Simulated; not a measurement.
Ca3Mg: single-point calculation

Ca3Mg (Imm2, 4 atoms in the cell), computed with DFT PBEsol, scalar-relativistic, plane waves, PAW, no spin polarisation.

The structure derives from a Materials Project entry. Figures and captions count atoms from 1; the log counts them from 0 in places.

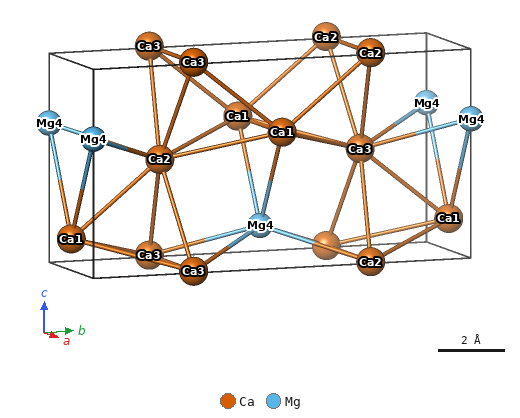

Figure 1. The structure as given in the input (ball-and-stick view of the cell 2 times as large as that of the calculation, set on its symmetry axes, seen slightly off an axis; atoms are numbered from 1 in the order of the input).

## The input
```yaml
crystal:
  lattice:
    - [-1.87282, 6.151342, 3.208866]
    - [1.87282, -6.151342, 3.208866]
    - [1.87282, 6.151342, -3.208866]
  atoms:
    - { symbol: Ca, position: [0.150623, 0.650623, 0.5] }
    - { symbol: Ca, position: [0.742852, 0.008284, 0.734568] }
    - { symbol: Ca, position: [0.273716, 0.008284, 0.265432] }
    - { symbol: Mg, position: [0.666142, 0.666142, 0.0] }
basis:
  ecutwfc: 420
  fft_grid_basis: typed
kpoints:
  mp_grid: { grid: [10, 10, 10] }
hamiltonian:
  xc: pbesol
scf:
  occupations: { method: gaussian, width: 0.05 }
  n_extra_bands: 6
output:
  forces: true
  stress: false
  eigenvalues: true
  bader: false
  write_density: false
  volumetric_format: npy
  band_densities:
    - { e_range: [-0.25, 0.25] }
    - { e_range: [-1.2, 0.0] }
    - { e_range: [-4.65, -3.09] }
    - { e_range: [-3.09, -1.54] }
    - { e_range: [-22.95, -22.68] }
  dos:
    e_range: [-30, 8]
    de: 0.02
    method: { smearing: { sigma: 0.03, scheme: gaussian } }
    projected: { site_lists: { Ca: [Ca], Mg: [Mg] } }
checkpoint:
  read: start.run
  write: ck
  compress: false
  write_wavefunctions: false
  write_every: 100000
```

Run on 1 thread of Intel Xeon (Sapphire Rapids), 176 GiB of memory available, shared host.

Command:
```bash
dft run input.yaml --threads 1 --pin off --max-ram 2560MiB --backend cpu --events-out ev --progress --plain --runs-dir out
```

## The program's output
```
scf.n_extra_bands = 6 over 20 filled bands (N_el = 40.0): the run solves 26 bands
Engine: dft, x86_64-unknown-linux-gnu
Pseudopotentials: kind: paw
Pseudopotential: Ca, paw, valence charge 10, recommended cutoff 420 eV (normal), Ca.paw
Pseudopotential: Mg, paw, valence charge 10, recommended cutoff 420 eV (normal), Mg.paw
Functional definition: PBEsol
  exchange = pbesol_x
  correlation = pbesol_c
Crystal: 4 atoms, lattice volume = 147.869 Å³
Basis set: ecut = 420 eV, 2881 PW (Γ), exchange–correlation on 100×100×100 points (8 copies of the dense FFT grid, shifted against one another)
Bands: 26, of which v1, the nominal top of the filled ones, is band 20 counted from 1 (19 counted from 0)
Symmetry: 4 space group operations
Space group: Imm2 (ITA 44), of the structure as read, at distance tolerance 5.3e-5 Å
k-points: 171 of 1000 (time reversal used)
Non-local potential: Ca, projectors of the file, l = 0: 3, l = 1: 2, l = 2: 2
Non-local potential: Mg, projectors of the file, l = 0: 3, l = 1: 2, l = 2: 1
PAW form: soft (Blöchl's): semilocal exchange-correlation on the pseudo side does not see the compensation charge
PAW frozen core: Ca, regenerated for the run's functional, and the local potential with it (the file was generated under x = pbe(κ = 0.804, μ = 0.2195149727645171), c = pbe(β = 0.06672455060314922))
PAW frozen core: Mg, regenerated for the run's functional, and the local potential with it (the file was generated under x = pbe(κ = 0.804, μ = 0.2195149727645171), c = pbe(β = 0.06672455060314922))
PAW one-centre angular grid: Ca, 110 points (default); XC on 64 Gauss nodes
PAW one-centre angular grid: Mg, 110 points (default); XC on 64 Gauss nodes
Initial density: read from a saved state, or passed on in memory by an earlier SCF of this step, an earlier step, the calling program or the single point that the run made first
Stability of the state it starts from, as read at its close in the unpolarized treatment: not read negative (Ritz values of 1 − χ₀K, real part plus size of imaginary part, from 1.0 to 1.3, by its mixing steps under the symmetry group of the SCF that read it)
Initial wavefunctions: pseudopotential atomic-orbital guess
Functional: x = pbesol(κ = 0.804, μ = 0.12345679012345678), c = pbesol(β = 0.046)
iter 1 solved again at ethr=9.63e-7 eV; its pass at ethr=3.10e-3 eV (dr2=3.85e-4 eV) is discarded
SCF iter   1: F=—  HF=-7293.199412 eV  |F-HF|=—  |Δ(HF+E_count)|=         —  Δρ=2.29e-6  dr2=9.97e-9  ethr=9.63e-7  ⟨swp⟩=2.7  Hψ=36423  notcnv=0
eigensolver tolerance schedule: the retry pair's looser diagonalisation over-reported the residual by 38633.89 of it (diagonalisation noise at an unbounded share of the residual, at the tolerance the schedule requests for it); recorded, not acted on — ethr = c·dr2/N_el stays at c = 1.0e-1
preconditioner: auto → Kerker (q_TF=auto, 2.194 Å⁻¹)  [metal: Δε(μ)=0.004 eV  Ē_g=2.729 eV  σ=0.050 eV  W_gap=0.04  n_scr=22 (ndim 8)  ℏωp=8.6 eV  f_vac=0.000  D(μ)=3.86/eV (n_scr^D=22)]
SCF iter   2: F=—  HF=-7293.199390 eV  |F-HF|=—  |Δ(HF+E_count)|=   2.24e-5  Δρ=1.32e-6  dr2=4.57e-9  ethr=2.49e-11  ⟨swp⟩=8.6  Hψ=23419  notcnv=0
SCF iter   3: F=-7293.199390 eV  HF=-7293.199390 eV  |F-HF|=3.55e-10  |Δ(HF+E_count)|=  1.39e-10  Δρ=5.90e-7  dr2=8.74e-10  ethr=1.14e-11  ⟨swp⟩=2.0  Hψ=12332  notcnv=0
SCF 1 converged in 3 iterations: F = -7293.199390 eV  dr2 = 8.74e-10
  greatest PAW one-centre occupation: 1.000 electrons in one spin orbital (limit 2), on the Mg atom at site 3 (counted from 0), in its partial waves of l = 0
NSCF: frozen V_eff on 2 k-points
SCF converged after 3 iterations
Free energy (F): -7293.199390 eV
Harris-Foulkes:  -7293.199390 eV  (|F-HF|=3.55e-10)
Internal energy: -7293.194559 eV  (E = F + TS)
E sigma→0 (E₀):  -7293.196974 eV
Entropy (-TS):   -0.004831 eV (-1.208 meV/atom)
Fermi energy:    5.045017 eV
--- Per-component energies (eV) ---
  E_band       = -880.027989
  E_kinetic    = 900.951573
  E_local      = -4229.155688  (includes V_loc(G=0)·N_el)
  E_nonlocal   = 290.829872
  E_hartree    = 1460.137627
  E_xc         = -430.493486
  E_vxc        = -540.580670  (∫ρ·V_xc dr)
  E_paw        = -2791.954966  (= ΣΔE_a)
  E_vpaw       = -222.348598  (= ΣTr[D̂ρ^β])
  E_aug_tail   = -0.000020  (compensation charges beyond the density's cutoff)
  E_ewald      = -2493.924718
  E_core_change = 0.415245  (= ΣΔE_core)
  E_smearing   = -0.004831  (= −TS)
  E_closure    = -0.000000  (closes the sum)
  Σ components = -7293.199390   (vs F -7293.199390, Δ=0.00e0)
--- Forces (eV/Å), atoms counted from 1 ---
  atom   1  Ca     0.00000000     0.00000000    -0.07760674
  atom   2  Ca     0.00000000    -0.01508307     0.05086657
  atom   3  Ca     0.00000000     0.01508307     0.05086657
  atom   4  Mg     0.00000000     0.00000000    -0.02412789
  max |Σ_I F_I| component: 1.49e-6 eV/Å
--- Band table (eV; the first three rows and the last of 171) ---
  k-point 0: bands = ["-70.7499", "-37.6966", "-37.6884", "-37.6882", "-36.7273", "-36.6675", "-36.6513", "-17.8748", "-17.8093", "-17.8081", "-17.7475", "-17.7065", "-17.7015", "-17.6935", "-17.6659", "-17.6652", "0.4136", "3.5672", "4.4481", "4.4874", "4.6740", "4.9329", "5.2825", "6.7721", "6.9044", "7.5330"]
  k-point 1: bands = ["-70.7499", "-37.6968", "-37.6884", "-37.6882", "-36.7265", "-36.6664", "-36.6509", "-17.8698", "-17.8079", "-17.8040", "-17.7592", "-17.7177", "-17.7012", "-17.6929", "-17.6773", "-17.6688", "0.5429", "3.6109", "4.4633", "4.6708", "4.7026", "5.0790", "5.3000", "6.6951", "6.8442", "7.3560"]
  k-point 2: bands = ["-70.7498", "-37.6974", "-37.6884", "-37.6881", "-36.7242", "-36.6633", "-36.6500", "-17.8563", "-17.8050", "-17.7934", "-17.7875", "-17.7433", "-17.7110", "-17.6996", "-17.6945", "-17.6773", "0.9227", "3.7489", "4.6317", "4.7816", "5.0714", "5.3002", "5.4868", "6.2853", "6.6936", "6.9384"]
  k-point 170: bands = ["-70.7499", "-37.6966", "-37.6884", "-37.6882", "-36.7264", "-36.6684", "-36.6513", "-17.8436", "-17.8055", "-17.7882", "-17.7512", "-17.7364", "-17.7149", "-17.7026", "-17.6662", "-17.6654", "1.2264", "1.7708", "3.8053", "4.2630", "5.3458", "5.5769", "6.4059", "6.8489", "7.0340", "7.4248"]
--- Band densities, each state counted as filled ---
  window                                       electrons  max residual (eV)  cut levels
  e_range: [-0.25, 0.25]                        2.124000             1.5e-4           0
  e_range: [-1.2, 0]                            3.522000             4.0e-6           0
  e_range: [-4.65, -3.09]                       1.198000             2.3e-6           0
  e_range: [-3.09, -1.54]                       2.440000             2.1e-6           0
  e_range: [-22.95, -22.68]                    18.000000             2.3e-6           0
```

## Key numbers

| quantity | value |
| --- | --- |
| outcome | converged |
| space group (tolerance 0.01 Å) | Imm2 (44) |
| electrons treated | 40 |
| free energy | −7293.1994 eV |
| Fermi energy | 5.045 eV |
| gap on the k-point mesh | none (metallic) |
| largest force (length of the vector) | 0.078 eV/Å |
| wall time | 40 s |
| peak memory | 0.79 GiB |
